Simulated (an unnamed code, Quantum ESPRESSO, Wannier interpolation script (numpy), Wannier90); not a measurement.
# Spin Hall response of Pt, part 2 of 2

How well does Pt turn a charge current into a spin current?

Quantum ESPRESSO and Wannier90; PBE, plane waves, spinors with spin–orbit coupling; Wannier interpolation.

So far. Step 2 (Self-consistent run): The run, held to time reversal, converged; its Fermi energy lies at 23.65 eV on this program's zero.

## 7. Check of the interpolation

Level of this step: PBE plane-wave DFT on spinors with spin-orbit coupling, PseudoDojo norm-conserving fully relativistic potentials; Wannier interpolation (Wannier90).

Before any sum the model is held against the path.

w.win reads:

```
(the same file with)
geninterp = true
```

On the command line:

```console
OMP_NUM_THREADS=1 postw90.x w > geninterp.out
```

What it wrote:

```text
[excerpt: banners, tables of k-points and intermediate centres left out]
                                    SYSTEM
                                    ------
                              Lattice Vectors (Ang)
                    a_1     0.000000   1.960900   1.960900
                    a_2     1.960900   0.000000   1.960900
                    a_3     1.960900   1.960900   0.000000
                   Unit Cell Volume:      15.07983  (Ang^3)
                        Reciprocal-Space Vectors (Ang^-1)
                    b_1    -1.602118   1.602118   1.602118
                    b_2     1.602118  -1.602118   1.602118
                    b_3     1.602118   1.602118  -1.602118
 *----------------------------------------------------------------------------*
 |   Site       Fractional Coordinate          Cartesian Coordinate (Ang)     |
 +----------------------------------------------------------------------------+
 | pt   1   0.00000   0.00000   0.00000   |    0.00000   0.00000   0.00000    |
 *----------------------------------------------------------------------------*
 *-------------------------------- POSTW90 -----------------------------------*
 |  Number of Wannier Functions               :                18             |
 |  Number of electrons per state             :                 1             |
 |  Scissor shift applied to conduction bands :             0.000             |
 |  Number of valence bands                   :       not defined             |
 |  Fermi energy (eV)                         :             0.000             |
 |  Output verbosity (1=low, 5=high)          :                 1             |
 |  Timing Level (1=low, 5=high)              :                 1             |
 |  Optimisation (0=memory, 3=speed)          :                 3             |
[... cut ...]
 |  Global interpolation k-points defined     :                 F             |
 *----------------------------------------------------------------------------*
 *----------------------------------------------------------------------------*
 *------------------------Generic Band Interpolation--------------------------*
 |  Compute Properties at given k-points      :                 T             |
 |  Calculate band gradients                  :                 F             |
 |  Write data into a single file             :                 T             |
 *----------------------------------------------------------------------------*
 *---------------------------------- K-MESH ----------------------------------*
 +----------------------------------------------------------------------------+
 |                    Distance to Nearest-Neighbour Shells                    |
 |                    ------------------------------------                    |
 |          Shell             Distance (Ang^-1)          Multiplicity         |
 |          -----             -----------------          ------------         |
 +----------------------------------------------------------------------------+
 | The b-vectors are chosen automatically                                     |
 | The following shells are used:                       1                     |
 +----------------------------------------------------------------------------+
 |                        Shell   # Nearest-Neighbours                        |
 |                        -----   --------------------                        |
 |                          1               8                                 |
 +----------------------------------------------------------------------------+
 | Completeness relation is fully satisfied [Eq. (B1), PRB 56, 12847 (1997)]  |
 +----------------------------------------------------------------------------+
 |                  b_k Vectors (Ang^-1) and Weights (Ang^2)                  |
 |                  ----------------------------------------                  |
 |            No.         b_k(x)      b_k(y)      b_k(z)        w_b           |
 |            ---        --------------------------------     --------        |
 +----------------------------------------------------------------------------+
 |                           b_k Directions (Ang^-1)                          |
 |                           -----------------------                          |
 |            No.           x           y           z                         |
 |            ---        --------------------------------                     |
 +----------------------------------------------------------------------------+
 Reading restart information from file w.chk :
 written on   at 19:38:25 ... done
 *---------------------------------------------------------------------------*
 |                      Generic Band Interpolation routines                  |
 *---------------------------------------------------------------------------*
 |                                All done.                                  |
 *---------------------------------------------------------------------------*
 All done: postw90 exiting
```

Hardware: 1 MPI rank of Arm Neoverse V1, shared host.

Wannier model against the run's bands. The electronic bands at the labelled points (eV, zero at the Fermi level; # counts the bands kept):

```csv
point,#5,#6,#7,#8,#9,#10,#11,#12
Γ,-4.29,-4.29,-3.31,-3.31,-1.49,-1.49,-1.49,-1.49
X,-0.21,-0.21,0.11,0.11,1.07,1.07,1.48,1.48
U,-3.04,-3.04,-1.37,-1.37,-0.07,-0.07,5.72,5.72
K,-3.04,-3.04,-1.37,-1.37,-0.07,-0.07,5.72,5.72
Γ,-4.29,-4.29,-3.31,-3.31,-1.49,-1.49,-1.49,-1.49
L,-3.46,-3.46,-0.67,-0.67,-0.28,-0.28,0.37,0.37
```

The same for DFT:

```csv
point,#5,#6,#7,#8,#9,#10,#11,#12
Γ,-4.29,-4.29,-3.31,-3.31,-1.49,-1.49,-1.49,-1.49
X,-0.21,-0.21,0.11,0.11,1.07,1.07,1.48,1.48
U,-3.03,-3.03,-1.37,-1.37,-0.07,-0.07,5.60,5.60
K,-3.03,-3.03,-1.37,-1.37,-0.07,-0.07,5.60,5.60
Γ,-4.29,-4.29,-3.31,-3.31,-1.49,-1.49,-1.49,-1.49
L,-3.46,-3.46,-0.67,-0.67,-0.28,-0.28,0.37,0.37
```

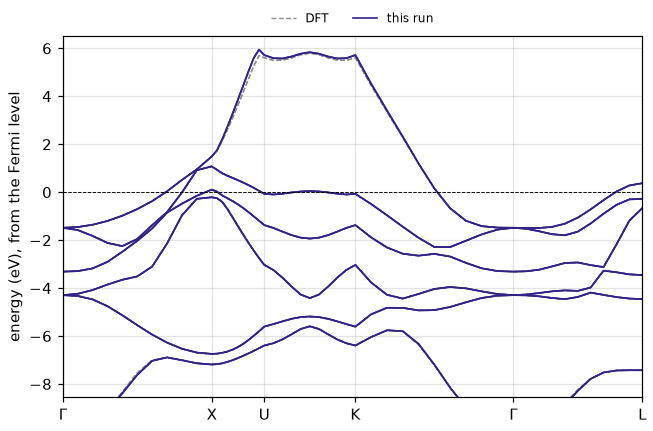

Electronic bands along the path; dashed: DFT.

Numbers from this step:

```yaml
miss_along_the_path_near_the_fermi_energy_r_m_s: 0.0055 eV
miss_along_the_path_near_the_fermi_energy_largest: 0.0244 eV
```

## 8. Berry-phase sums

The spin Berry curvature peaks sharply where spin–orbit coupling splits states near the Fermi energy, so the sum is repeated on finer meshes, and a temperature smooths the occupation step.

A script takes Wannier90's subspace and gauge as they are, with no iterations of its own, and reads the exact spin matrices. Pairs of states closer than 0.02 eV are damped in the spin and orbital sums (the key broadening serves the optics alone). Meshes are rounded to multiples of the Wannier mesh, and the results are averaged over the point group, which imposes its zeros and equalities. The key l_leaves_out drops the listed p shells from the orbital operator. 

berry.in reads:

```
seed = w
model = wannier90
reduce_mesh = true
fermi_energy = 23.64831
temperature = 300
threads = 4
electrons = 10
meshes = 42 42 42  90 90 90  138 138 138
outer_window = 13.17 64.78
frozen_window = 13.17 26.65
l_leaves_out = 2  # p shells of the metals
broadening = 0.2
```

On the command line:

```console
python berry.py berry.in
```

What it wrote:

```text
Wannier interpolation of Berry-phase quantities

 bands 38, functions 18, k-points 216 (6 6 6), neighbours 8
 states in the outer window: 32 to 36; frozen: 10 to 12
 subspace: Omega_I = 14.1008 A^2 [...]; least singular value of the projections 1.25e-01; [...]; share on the trial orbitals 0.9939
 total spread 24.2687 A^2
   n      centre (A)                     spread (A^2)
   1    0.0000    0.0000    0.0000     1.8538
   2    0.0000    0.0000    0.0000     1.8538
   3    0.0000    0.0000    0.0000     2.0572
   4    0.0000    0.0000    0.0000     2.0572
   5    0.0000    0.0000    0.0000     2.0573
   6    0.0000    0.0000    0.0000     2.0573
[...]
sums are averaged over 96 operations of the point group (48 with time reversal)
 Fermi level of the model for 10 electrons at 300 K: 23.6713 eV (+23 meV from the typed one)
 model ready after 5 s

 anomalous Hall conductivity at the Fermi level (S/cm)
   mesh            T = 0: yz          zx          xy    |  T: yz          zx          xy       seconds   points summed
   42   42   42          0.0         0.0         0.0  |         0.0         0.0         0.0      12.4     74088
   90   90   90          0.0         0.0         0.0  |         0.0         0.0         0.0       5.5     25920
  138  138  138          0.0         0.0         0.0  |         0.0         0.0         0.0      12.4     78624
 mesh 42 42 42: spin Hall z:xy x:yz y:zx    2163.1    2163.1    2163.1; orbital    1542.3    1542.3    1542.3; Nernst   0.000   0.000   0.000
 mesh 90 90 90: spin Hall z:xy x:yz y:zx    2162.5    2162.5    2162.5; orbital    1541.4    1541.4    1541.4; Nernst   0.000   0.000   0.000
 mesh 138 138 138: spin Hall z:xy x:yz y:zx    2163.0    2163.0    2163.0; orbital    1541.9    1541.9    1541.9; Nernst   0.000   0.000   0.000
 largest part removed by the averaging on the shifted mesh 42 42 42 (noise of model and mesh): ahc 0, shc 1, ohc 1

 at the Fermi level, T = 300 K: states below 10.000, density of states 1.742 /eV a cell
[...]
plasma energies xx yy zz (eV):    7.524    7.524    7.524
[...]
spin Hall conductivity ((hbar/e) S/cm); rows current, columns field
   x         0.0        0.0        0.0
             0.0        0.0     2163.0
             0.0    -2163.0        0.0
   y         0.0        0.0    -2163.0
             0.0        0.0        0.0
          2163.0        0.0        0.0
   z         0.0     2163.0        0.0
         -2163.0        0.0        0.0
             0.0        0.0        0.0
 orbital (atom-centred) Hall conductivity ((hbar/e) S/cm); rows current, columns field
   x         0.0        0.0        0.0
             0.0        0.0     1541.9
             0.0    -1541.9        0.0
   y         0.0        0.0    -1541.9
             0.0        0.0        0.0
          1541.9        0.0        0.0
   z         0.0     1541.9        0.0
         -1541.9        0.0        0.0
             0.0        0.0        0.0
[...]
done after 36 s
```

Elapsed: 36 s, on 4 threads; peak memory 0.26 GiB.

Counting electrons on the dense mesh moves the Fermi energy by +23 meV from the typed one; the mesh and smearing of the self-consistent run and the miss of the model all enter. All sums of the script use the moved value.

The model follows the run's bands within 1.5 eV of the Fermi energy to 5.5 meV r.m.s. and 24 meV at worst, inside the 50 and 400 meV that were set as limits.

On the meshes from coarse to fine the spin Hall component z:xy at 300 K reads 2163, 2162 and 2163 (hbar/e) S/cm. The last step changes it by under 1 %, so at the Fermi energy the sum has settled for this model.

T = 300 K, mesh [138, 138, 138]. The spin Hall conductivity, z:xy = x:yz = y:zx by shift of the Fermi energy, zero at the neutral filling:

```csv
shift of the Fermi energy (eV),"spin Hall conductivity, z:xy = x:yz = y:zx ((hbar/e) S/cm)"
-1.4,-230
-1.2,6.20
-1.0,250
-0.8,463
-0.6,727
-0.4,1018
-0.2,1594
0.0,2163
0.2,2082
0.4,1782
0.6,1447
0.8,1149
1.0,880
1.2,732
1.4,629
```

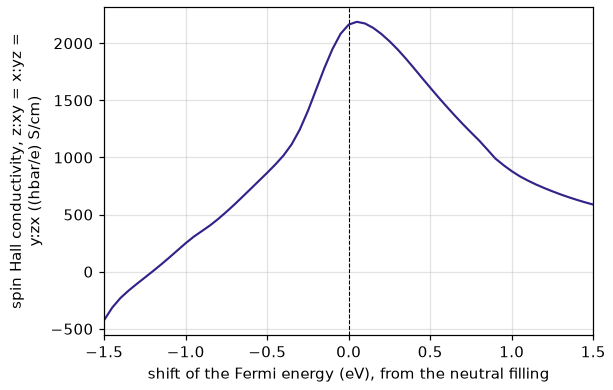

Spin Hall conductivity, z:xy = x:yz = y:zx against shift of the Fermi energy.

Lorentzian half width 0.2 eV; sound only where both levels lie in the frozen window. The interband conductivity, Re xx = Re yy = Re zz by photon energy:

```csv
photon energy (eV),"interband conductivity, Re xx = Re yy = Re zz (S/cm)"
0.000,1924
0.500,4687
1.000,9828
1.500,7711
2.000,6096
2.500,5153
3.000,4740
3.500,4393
4.000,3958
4.500,3493
5.000,3168
5.500,2963
6.000,2953
```

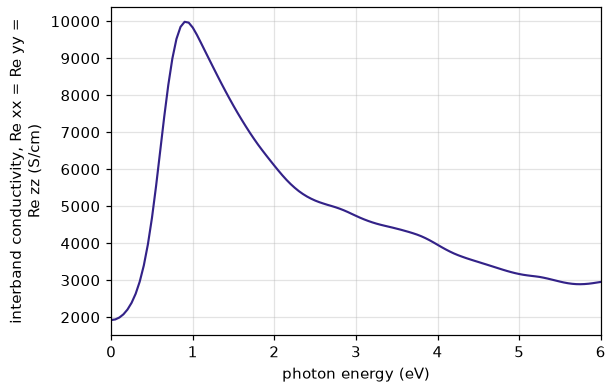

Interband conductivity, Re xx = Re yy = Re zz against photon energy.

## 9. Spin Hall conductivity by postw90

postw90 gives one component by its own formula, as a check of size and sign.

w.win reads:

```
(the same file with)
berry = true
berry_task = shc
shc_method = qiao
berry_kmesh = 42 42 42
shc_alpha = 1
shc_beta = 2
shc_gamma = 3
kubo_adpt_smr = false
kubo_smr_fixed_en_width = 0.02
fermi_energy_min = 22.6483
fermi_energy_max = 24.6483
fermi_energy_step = 0.1
```

On the command line:

```console
OMP_NUM_THREADS=1 mpirun -n 4 postw90.x w > shc.out
```

What it wrote:

```text
[excerpt: banners, tables of k-points and intermediate centres left out]
                                    SYSTEM
                                    ------
                              Lattice Vectors (Ang)
                    a_1     0.000000   1.960900   1.960900
                    a_2     1.960900   0.000000   1.960900
                    a_3     1.960900   1.960900   0.000000
                   Unit Cell Volume:      15.07983  (Ang^3)
                        Reciprocal-Space Vectors (Ang^-1)
                    b_1    -1.602118   1.602118   1.602118
                    b_2     1.602118  -1.602118   1.602118
                    b_3     1.602118   1.602118  -1.602118
 *----------------------------------------------------------------------------*
 |   Site       Fractional Coordinate          Cartesian Coordinate (Ang)     |
 +----------------------------------------------------------------------------+
 | pt   1   0.00000   0.00000   0.00000   |    0.00000   0.00000   0.00000    |
 *----------------------------------------------------------------------------*
 *-------------------------------- POSTW90 -----------------------------------*
 |  Number of Wannier Functions               :                18             |
 |  Number of electrons per state             :                 1             |
 |  Scissor shift applied to conduction bands :             0.000             |
 |  Number of valence bands                   :       not defined             |
 |  Fermi energy     :      21 steps from   22.648 to   24.648 eV             |
 |  Output verbosity (1=low, 5=high)          :                 1             |
 |  Timing Level (1=low, 5=high)              :                 1             |
 |  Optimisation (0=memory, 3=speed)          :                 3             |
[... cut ...]
 +----------------------------------------------------------------------------+
 | Completeness relation is fully satisfied [Eq. (B1), PRB 56, 12847 (1997)]  |
 +----------------------------------------------------------------------------+
 |                  b_k Vectors (Ang^-1) and Weights (Ang^2)                  |
 |                  ----------------------------------------                  |
 |            No.         b_k(x)      b_k(y)      b_k(z)        w_b           |
 |            ---        --------------------------------     --------        |
 +----------------------------------------------------------------------------+
 |                           b_k Directions (Ang^-1)                          |
 |                           -----------------------                          |
 |            No.           x           y           z                         |
 |            ---        --------------------------------                     |
 +----------------------------------------------------------------------------+
 Reading restart information from file w.chk :
 written on   at 19:38:25 ... done
 Reading overlaps from w.mmn in get_AA_R
 Reading spin matrices from w.spn in get_SS_R : Created
 Reading spin matrices from w.spn in get_SHC_R : Created
 Reading overlaps from w.mmn in get_SHC_R
 Properties calculated in module  b e r r y
   * Spin Hall Conductivity
     Qiao's SHC (Phys.Rev.B 98.214402)
     Fermi energy scan
 Calculation started
 Interpolation grid: 42 42 42
 Using fixed smearing
       fixed smearing width    0.020 eV
 Output data files related to Spin Hall conductivity:
   * w-shc-fermiscan.dat
 All done: postw90 exiting
```

T = 0 K, mesh [42, 42, 42]. Table of spin Hall conductivity, z:xy by shift of the Fermi energy, zero at the Fermi energy typed for the model:

```csv
shift of the Fermi energy (eV),"spin Hall conductivity, z:xy ((hbar/e) S/cm)"
-1.000,257
-0.900,304
-0.800,445
-0.700,614
-0.600,681
-0.500,827
-0.400,928
-0.300,1138
-0.200,1455
-0.100,1854
0.000,2105
0.100,2168
0.200,2021
0.300,1882
0.400,1755
0.500,1498
0.600,1375
0.700,1215
0.800,1024
0.900,871
1.000,775
```

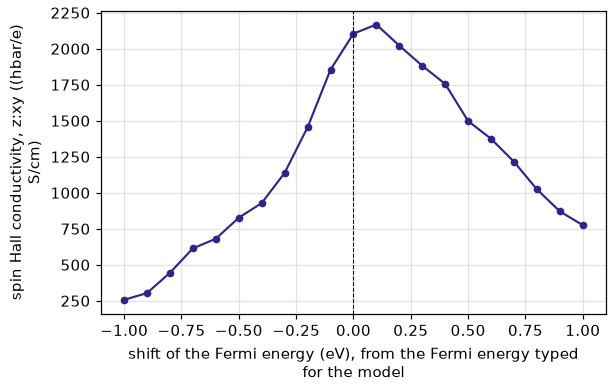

Spin Hall conductivity, z:xy against shift of the Fermi energy.

The scan is centred on the Fermi energy typed for the model. At zero temperature and on this coarse mesh it is a rough check: at zero shift it gives 2105, and the dense sum at 300 K gave 2163 for this component, at a Fermi energy moved by +23 meV.

## 10. By hand

The volume an atom is 15.08 Å³, and its cube root, d = 2.47 Å, serves as a length scale. One conductance quantum over that length gives (e²/h)/d = 3.874×10⁻⁵ S / 2.47×10⁻⁸ cm = 1568 S/cm. The computed 2163 (ħ/e) × S/cm is 1.38 of that. For a sample with a resistivity of 50 μΩ cm (σ = 2×10⁴ S/cm, a value assumed for the example) the spin Hall angle, θ = (2e/ħ) σ_s/σ, would be 2 × 2163/20000 = 22 %; authors who leave out the factor 2 quote half of that.

## 11. Outcome

- spin Hall conductivity z:xy (spin:current,field) at 300 K: 2163 (hbar/e) S/cm
- orbital Hall conductivity z:xy at 300 K, atom-centred L of d and f shells and p of p-block atoms: 1542 (hbar/e) S/cm
- Wannier functions: 18, miss along the path 5.5 meV r.m.s. near the Fermi energy

What this shows: The spin Hall conductivity z:xy is 2163 (hbar/e) S/cm, of the size found in the strongest spin Hall conductors. Within ±1.0 eV this spin Hall component is largest in size, about 2187, with the Fermi energy shifted by 0.05 eV; away from zero shift the mesh wasn't checked. Along the transition series the intrinsic spin Hall conductivity tends to be negative up to about seven s and d electrons an atom and positive beyond, following the sign of L·S. This crystal has 10, and its sign follows the trend. Only the intrinsic part is computed; wherever there are carriers, scattering adds side-jump and skew parts of either sign.

[Logs and program files are shortened in this print: banners, set-up blocks, solver, clock and traceback lines can be left out without a mark of their own.]

[Logs are printed without paths, hosts, clocks, repeated set-up lines and the standing remarks that a program may print on its own settings, such as how far it seeks lower states.]

[Hosts, paths, dates, database ids (printed as entryN), source tags and the programs' standing remarks are cut or masked in the printed files.]

[Where a cell is said to come from a database of computed structures, the database is the Materials Project.]

[Lattice constants of own cells that a recipe calls measured were typed without a cited source.]

[This study's Quantum ESPRESSO runs used version 7.5.]
